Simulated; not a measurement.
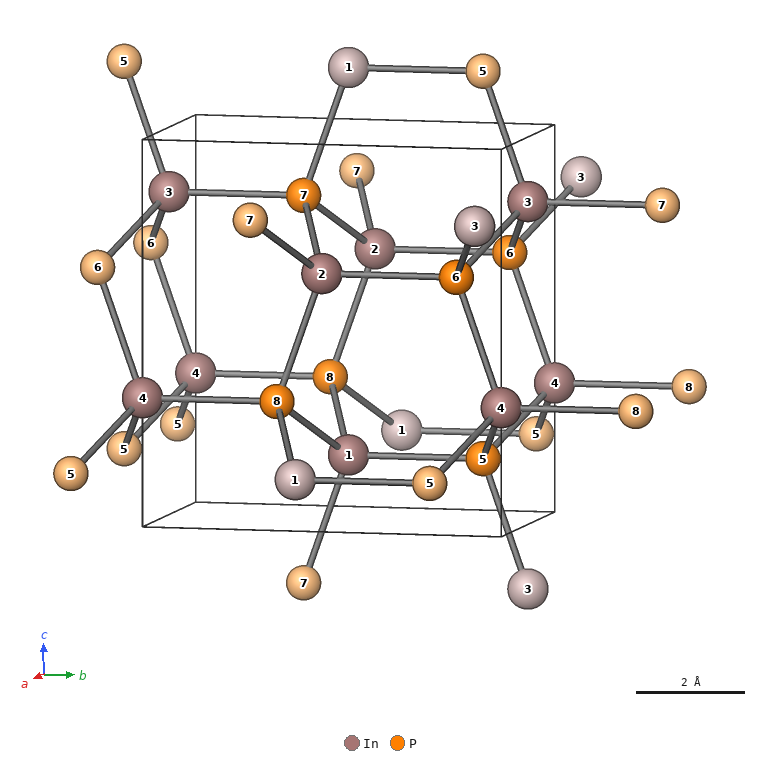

**Figure 1.** The input geometry (ball-and-stick view of the cell of the calculation, seen slightly off an axis; neighbours outside the cell are drawn fainter; atoms are numbered from 1 in the order of the input).

## InP: geometry relaxation

InP (8 atoms in the cell), computed with DFT PBE, scalar-relativistic, plane waves, PAW, no spin polarisation.

The structure derives from a Materials Project entry. It belongs to a series of runs on one base structure; here: 0 of 4 In sites taken by Al, cell and atoms relaxed. Figures and captions count atoms from 1; the log counts them from 0 in places.

## Input
```yaml
crystal:
  lattice:
    - [2.1037365616, 3.6437786104, 0.0]
    - [0.0, 0.0, 6.9021159789]
    - [6.3112096847, -3.6437786104, 0.0]
  atoms:
    - { symbol: In, position: [0.5, 0.500100012, 0.1666666667] }
    - { symbol: In, position: [1.0, 0.500100012, 0.6666666667] }
    - { symbol: In, position: [0.5, 0.000100012, 0.8333333333] }
    - { symbol: In, position: [0.0, 0.000100012, 0.3333333333] }
    - { symbol: P, position: [0.5, 0.874900988, 0.1666666667] }
    - { symbol: P, position: [1.0, 0.874900988, 0.6666666667] }
    - { symbol: P, position: [0.5, 0.374900988, 0.8333333333] }
    - { symbol: P, position: [0.0, 0.374900988, 0.3333333333] }
basis:
  ecutwfc: 420
kpoints:
  mp_grid: { grid: [10, 6, 6] }
hamiltonian:
  xc: pbe
scf:
  occupations: { method: gaussian, width: 0.01 }
output:
  forces: true
  stress: true
  eigenvalues: true
relax:
  adjacent_minimum: "off"
  f_tol: 0.015
  max_steps: 60
  cell: { stress_tol: 0.15 }
```

Run as:
```bash
dft run input.yaml --threads 1 --pin off --max-ram 2560MiB --backend cpu --events-out ev --progress --plain --runs-dir out
```

## The program's output
```
Engine: dft, x86_64-unknown-linux-gnu
Pseudopotentials: kind: paw
Pseudopotential: In, paw, valence charge 13, recommended cutoff 420 eV (normal), In.paw
Pseudopotential: P, paw, valence charge 5, recommended cutoff 420 eV (normal), P.paw
Functional definition: PBE
  parameter kappa = 0.804
  parameter beta = 0.06672455060314922
  exchange = pbe_x(kappa = kappa, mu = beta*pi^2/3)
  correlation = pbe_c(beta = beta)
Crystal: 8 atoms, lattice volume = 211.634 Å³
Basis set: ecut = 420 eV, 4129 PW (Γ), exchange–correlation on 60×96×100 points (8 copies of the dense FFT grid, shifted against one another)
Bands: 44, of which v1, the nominal top of the filled ones, is band 36 counted from 1 (35 counted from 0)
Symmetry: 8 space group operations
Space group: P63mc (ITA 186), of the structure as read, at distance tolerance 6.0e-5 Å
k-points: 96 of 360 (time reversal used)
Non-local potential: In, projectors of the file, l = 0: 2, l = 1: 2, l = 2: 2, l = 3: 2
Non-local potential: P, projectors of the file, l = 0: 2, l = 1: 2, l = 2: 2
PAW form: soft (Blöchl's): semilocal exchange-correlation on the pseudo side does not see the compensation charge
PAW one-centre angular grid: In, 590 points (default); XC on 64 Gauss nodes
PAW one-centre angular grid: P, 110 points (default); XC on 64 Gauss nodes
Initial density: superposition of atomic densities (neutral atoms: chi_scale 0, normalization atom), corrected by the library's trained network
Initial wavefunctions: pseudopotential atomic-orbital guess
Functional: x = pbe(κ = 0.804, μ = 0.2195149727645171), c = pbe(β = 0.06672455060314922)
SCF iter   1: F=—  HF=-25415.997375 eV  |F-HF|=—  |Δ(HF+E_count)|=         —  Δρ=1.69e-3  dr2=1.31e-2  ethr=1.77e-3  ⟨swp⟩=9.0  Hψ=20641  notcnv=0
preconditioner: auto → Resta (q_TF=auto, 2.280 Å⁻¹)  ε∞=3.7  [insulator: Δε(μ)=0.486 eV  Ē_g=13.123 eV  σ=0.010 eV  W_gap=1.00  n_scr=38 (ndim 8)  ℏωp=21.7 eV  f_vac=0.038  D(μ)=0.00/eV (n_scr^D=0)  ε∞_Penn≈3.7]
SCF iter   2: F=—  HF=-25415.990378 eV  |F-HF|=—  |Δ(HF+E_count)|=   7.00e-3  Δρ=7.56e-4  dr2=2.29e-3  ethr=1.82e-5  ⟨swp⟩=3.1  Hψ=9590  notcnv=0  defer=338
SCF iter   3: F=—  HF=-25415.990241 eV  |F-HF|=—  |Δ(HF+E_count)|=   1.37e-4  Δρ=2.26e-4  dr2=1.71e-4  ethr=3.18e-6  ⟨swp⟩=2.0  Hψ=5690  notcnv=0  defer=338
SCF iter   4: F=—  HF=-25415.990365 eV  |F-HF|=—  |Δ(HF+E_count)|=   1.23e-4  Δρ=8.85e-5  dr2=3.29e-5  ethr=2.38e-7  ⟨swp⟩=2.2  Hψ=5613  notcnv=0  defer=338
SCF iter   5: F=—  HF=-25415.990360 eV  |F-HF|=—  |Δ(HF+E_count)|=   4.27e-6  Δρ=1.77e-5  dr2=1.05e-6  ethr=4.58e-8  ⟨swp⟩=2.0  Hψ=5456  notcnv=0  defer=338
SCF iter   6: F=-25415.990364 eV  HF=-25415.990364 eV  |F-HF|=1.44e-7  |Δ(HF+E_count)|=   3.05e-6  Δρ=4.01e-6  dr2=4.21e-8  ethr=1.39e-10  ⟨swp⟩=11.9  Hψ=21259  notcnv=0
SCF 1 converged in 6 iterations: F = -25415.990364 eV  dr2 = 4.21e-8
  greatest PAW one-centre occupation: 0.981 electrons in one spin orbital (limit 2), on the In atom at site 1 (counted from 0), in its partial waves of l = 2
relax step   1: F+E_penalty+E_count = -25415.99036369 eV  Δ(F+E_penalty+E_count) = +0.000e0 eV  max|allowed force component| = 2.922e-4 eV/Å  Δτ_max = 0.0000 Å  P = -0.009 GPa  Ω = 211.634 Å³  (6 SCF iters, dr2 threshold 1.00e-7 eV, accepted)
Initial density: handed on by an earlier stage of this run
Initial wavefunctions: pseudopotential atomic-orbital guess (no wavefunctions were taken with the density)
iter 1 solved again at ethr=1.51e-7 eV; its pass at ethr=3.10e-3 eV (dr2=1.08e-4 eV) is discarded
SCF iter   1: F=—  HF=-25415.990410 eV  |F-HF|=—  |Δ(HF+E_count)|=         —  Δρ=3.97e-6  dr2=4.23e-8  ethr=1.51e-7  ⟨swp⟩=4.1  Hψ=34405  notcnv=0
eigensolver tolerance schedule: the retry pair's looser diagonalisation over-reported the residual by 2561.89 of it (diagonalisation noise at 0.14 of the residual, at the tolerance the schedule requests for it); recorded, not acted on — ethr = c·dr2/N_el stays at c = 1.0e-1
preconditioner: auto → Resta (q_TF=auto, 2.280 Å⁻¹)  ε∞=3.7  [insulator: Δε(μ)=0.503 eV  Ē_g=13.108 eV  σ=0.010 eV  W_gap=1.00  n_scr=38 (ndim 8)  ℏωp=21.7 eV  f_vac=0.034  D(μ)=0.00/eV (n_scr^D=0)  ε∞_Penn≈3.7]
SCF iter   2: F=—  HF=-25415.990364 eV  |F-HF|=—  |Δ(HF+E_count)|=   4.65e-5  Δρ=2.75e-6  dr2=2.15e-8  ethr=5.88e-11  ⟨swp⟩=3.1  Hψ=8797  notcnv=0
SCF iter   3: F=—  HF=-25415.990364 eV  |F-HF|=—  |Δ(HF+E_count)|=   8.60e-8  Δρ=1.07e-6  dr2=3.93e-9  ethr=2.99e-11  ⟨swp⟩=2.0  Hψ=5760  notcnv=0
SCF iter   4: F=—  HF=-25415.990364 eV  |F-HF|=—  |Δ(HF+E_count)|=   1.27e-9  Δρ=5.88e-7  dr2=8.04e-10  ethr=5.46e-12  ⟨swp⟩=2.0  Hψ=5677  notcnv=0
SCF iter   5: F=-25415.990364 eV  HF=-25415.990364 eV  |F-HF|=3.64e-12  |Δ(HF+E_count)|=  8.37e-11  Δρ=1.33e-7  dr2=4.72e-11  ethr=1.00e-12  ⟨swp⟩=6.0  Hψ=15551  notcnv=0
SCF 2 converged in 5 iterations: F = -25415.990364 eV  dr2 = 4.72e-11
relax step   2: F+E_penalty+E_count = -25415.99036372 eV  Δ(F+E_penalty+E_count) = -2.825e-8 eV  max|allowed force component| = 2.977e-4 eV/Å  Δτ_max = 0.0000 Å  P = -0.009 GPa  Ω = 211.634 Å³  stress off target by 1.93e-2 GPa  SCF on the basis re-selected at this cell (its energy is not comparable with the rows above)  (5 SCF iters)
```

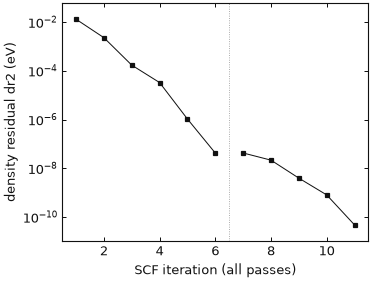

**Figure 2.** Convergence of the self-consistent field: density residual dr2 against the SCF iteration. The dotted lines part the SCF passes of the relaxation: geometry steps, rejected trials and re-solves on a re-selected basis. The passes take 6 and 5 iterations.

```
basis re-selected at this cell: Δ(F+E_penalty+E_count) = -2.825e-8 eV, ΔP = +0.000 GPa vs the last step (what re-selecting the basis moved, of the pressure what is left beyond the Pulay correction that the steps carried, after the strain that the cell walked since its last selection, with what the two solves' SCF thresholds leave and, on support functions, any second-order correction that the steps lacked; it is no measure of the basis error at this ecutwfc). This SCF's stress stands 1.93e-2 GPa from its target on what of the cell is left free (relax.cell.stress_tol is 1.50e-1 GPa) and its largest allowed force component is 2.98e-4 eV/Å (relax.f_tol is 1.50e-2 eV/Å): within both
SCF converged after 5 iterations
Free energy (F): -25415.990364 eV
Harris-Foulkes:  -25415.990364 eV  (|F-HF|=3.64e-12)
Internal energy: -25415.990364 eV  (E = F + TS)
E sigma→0 (E₀):  -25415.990364 eV
Fermi energy:    6.671834 eV
--- Per-component energies (eV) ---
  E_band       = -244.703522
  E_kinetic    = 1248.950955
  E_local      = -5722.770244  (includes V_loc(G=0)·N_el)
  E_nonlocal   = 1605.256806
  E_hartree    = 2254.693962
  E_xc         = -1103.984469
  E_vxc        = -636.244325  (∫ρ·V_xc dr)
  E_paw        = -18900.711579  (= ΣΔE_a)
  E_vpaw       = -1249.285154  (= ΣTr[D̂ρ^β])
  E_aug_tail   = 0.000114  (compensation charges beyond the density's cutoff)
  E_ewald      = -4797.425909
  E_smearing   = -0.000000  (= −TS)
  E_closure    = -0.000000  (closes the sum)
  Σ components = -25415.990364   (vs F -25415.990364, Δ=0.00e0)
--- Forces (eV/Å), atoms counted from 1 ---
  atom   1  In     0.00000941    -0.00000543    -0.00029762
  atom   2  In     0.00000941    -0.00000543    -0.00029762
  atom   3  In    -0.00000941     0.00000543    -0.00029762
  atom   4  In    -0.00000941     0.00000543    -0.00029762
  atom   5  P      0.00005256    -0.00003035     0.00029777
  atom   6  P      0.00005256    -0.00003035     0.00029777
  atom   7  P     -0.00005256     0.00003035     0.00029777
  atom   8  P     -0.00005256     0.00003035     0.00029777
  max |Σ_I F_I| component: 5.88e-7 eV/Å
--- Stress (GPa, compression-positive) ---
       -0.018861       0.000807       0.000000
        0.000807      -0.017929      -0.000000
        0.000000       0.000000       0.011029
  P = ⅓ Tr σ = -0.0086 GPa (-0.086 kbar)
--- Band table (eV; the first three rows and the last of 96) ---
  k-point 0: bands = ["-7.8663", "-7.8185", "-7.8152", "-7.7159", "-7.7108", "-7.7108", "-7.6917", "-7.6917", "-7.6815", "-7.6802", "-7.6401", "-7.6352", "-7.6197", "-7.6017", "-7.6016", "-7.5988", "-7.5796", "-7.5729", "-7.5729", "-7.5586", "-4.8150", "-3.2895", "-3.2423", "-2.6313", "0.8308", "0.9050", "1.6721", "3.1362", "4.2350", "4.6026", "5.4585", "5.4585", "5.4808", "6.3257", "6.4204", "6.4205", "6.9231", "7.5586", "8.2939", "8.8581", "10.0996", "10.3763", "10.3763", "10.6638"]
  k-point 1: bands = ["-7.8632", "-7.8187", "-7.8115", "-7.7192", "-7.7122", "-7.7077", "-7.6881", "-7.6879", "-7.6833", "-7.6811", "-7.6431", "-7.6392", "-7.6182", "-7.6029", "-7.6014", "-7.5977", "-7.5824", "-7.5750", "-7.5721", "-7.5599", "-4.7490", "-3.4876", "-3.1944", "-2.6105", "0.8579", "0.9385", "1.9700", "3.0590", "4.2975", "4.7993", "4.9536", "5.3436", "5.5352", "5.6294", "6.2604", "6.3503", "7.5950", "8.0216", "8.3330", "8.8646", "10.1750", "10.2196", "10.5084", "10.7967"]
  k-point 2: bands = ["-7.8542", "-7.8283", "-7.7924", "-7.7393", "-7.7053", "-7.7001", "-7.6886", "-7.6846", "-7.6780", "-7.6777", "-7.6517", "-7.6496", "-7.6149", "-7.6063", "-7.6001", "-7.5938", "-7.5891", "-7.5804", "-7.5699", "-7.5631", "-4.5560", "-3.8718", "-3.0594", "-2.6864", "0.9910", "1.0188", "2.6426", "3.0651", "4.0728", "4.4773", "4.6163", "5.0676", "5.2260", "5.6894", "6.0409", "6.1603", "8.2476", "8.4432", "8.6022", "8.8442", "10.1769", "10.3747", "10.8206", "10.9418"]
  k-point 95: bands = ["-7.8418", "-7.8418", "-7.8418", "-7.8418", "-7.6683", "-7.6683", "-7.6683", "-7.6683", "-7.6577", "-7.6577", "-7.6577", "-7.6577", "-7.5982", "-7.5982", "-7.5982", "-7.5982", "-7.5719", "-7.5719", "-7.5719", "-7.5719", "-2.9720", "-2.9720", "-2.9720", "-2.9720", "0.9191", "0.9191", "0.9191", "0.9191", "4.7168", "4.7168", "4.7168", "4.7168", "4.7744", "4.7744", "4.7744", "4.7744", "8.1667", "8.1667", "8.1667", "8.1667", "9.7432", "9.7432", "9.7432", "9.7432"]
--- Relaxed structure (1 steps of the walk, 1 accepted, 1 SCFs on fresh bases) ---
  F+E_penalty+E_count = -25415.99036372 eV   max|allowed force component| = 2.977e-4 eV/Å   (the final SCF, on the basis selected at the relaxed cell)
  cell:  # Å, volume = 211.6341 Å³
    - [2.1037365615988803, 3.643778610400646, 0.0]
    - [0.0, 0.0, 6.9021159789]
    - [6.3112096846988806, -3.643778610401939, 0.0]
  atoms:
    - { symbol: In, position: [0.5, 0.500100012, 0.16666666670000002] }
    - { symbol: In, position: [1.0, 0.500100012, 0.6666666666999999] }
    - { symbol: In, position: [0.5000000000000001, 0.00010001199999999999, 0.8333333333000001] }
    - { symbol: In, position: [-2.7755575615628914e-17, 0.00010001199999999999, 0.3333333333] }
    - { symbol: P, position: [0.5, 0.874900988, 0.16666666670000002] }
    - { symbol: P, position: [1.0, 0.874900988, 0.6666666666999999] }
    - { symbol: P, position: [0.5000000000000001, 0.374900988, 0.8333333333000001] }
    - { symbol: P, position: [-2.7755575615628914e-17, 0.374900988, 0.3333333333] }
```

## Trajectory as extended XYZ (Å, eV, eV/Å), 2 frames, from step=1 to step=2
```
8
Lattice="2.1037 3.6438 0.0000 0.0000 0.0000 6.9021 6.3112 -3.6438 0.0000" Properties=species:S:1:pos:R:3:forces:R:3 step=1 energy=-25415.99036 pressure_GPa=-0.01
In    2.1037    1.2146    3.4517    0.0000   0.0000  -0.0003
In    6.3112    1.2146    3.4517    0.0000   0.0000  -0.0003
In    6.3112   -1.2146    0.0007    0.0000   0.0000  -0.0003
In    2.1037   -1.2146    0.0007    0.0000   0.0000  -0.0003
P     2.1037    1.2146    6.0387    0.0001   0.0000   0.0003
P     6.3112    1.2146    6.0387    0.0001   0.0000   0.0003
P     6.3112   -1.2146    2.5876   -0.0001   0.0000   0.0003
P     2.1037   -1.2146    2.5876   -0.0001   0.0000   0.0003
8
Lattice="2.1037 3.6438 0.0000 0.0000 0.0000 6.9021 6.3112 -3.6438 0.0000" Properties=species:S:1:pos:R:3:forces:R:3 step=2 energy=-25415.99036 pressure_GPa=-0.01
In    2.1037    1.2146    3.4517    0.0000   0.0000  -0.0003
In    6.3112    1.2146    3.4517    0.0000   0.0000  -0.0003
In    6.3112   -1.2146    0.0007    0.0000   0.0000  -0.0003
In    2.1037   -1.2146    0.0007    0.0000   0.0000  -0.0003
P     2.1037    1.2146    6.0387    0.0001   0.0000   0.0003
P     6.3112    1.2146    6.0387    0.0001   0.0000   0.0003
P     6.3112   -1.2146    2.5876   -0.0001   0.0000   0.0003
P     2.1037   -1.2146    2.5876   -0.0001   0.0000   0.0003
```

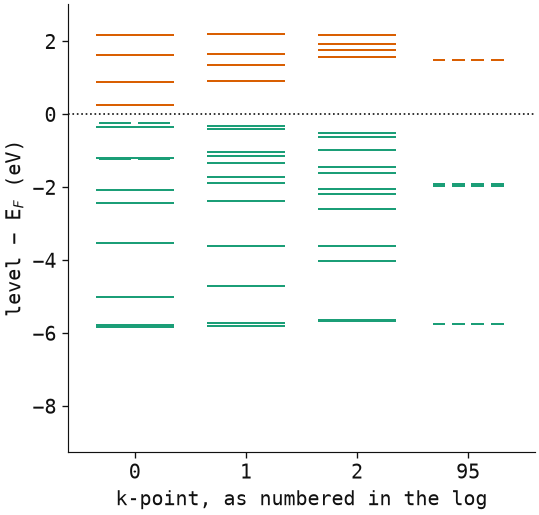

**Figure 3.** Kohn–Sham levels near the Fermi level (dotted) at the few k-points that the log prints; levels within 0.02 eV of each other stand side by side. Among these points the highest filled and lowest empty levels are 0.50 eV apart, which is the gap on the mesh.

## Key numbers

```tsv
quantity	value
outcome	converged
space group (tolerance 0.01 Å)	P6₃mc (186)
electrons treated	72
free energy	−25415.9904 eV
Fermi energy	6.672 eV
gap on the k-point mesh	0.50 eV
pressure	−0.01 GPa
final volume	211.63 Å³
largest force (length of the vector) at the end	under 0.001 eV/Å
final cell	a = 4.207 Å, b = 6.902 Å, c = 7.288 Å, α = 90.00°, β = 90.00°, γ = 90.00°
hardware	1 thread of Intel Xeon @ 2.50GHz (Skylake/Cascade Lake), 176 GiB of memory available, shared host
wall time	2.9 min
peak memory	0.91 GiB
```
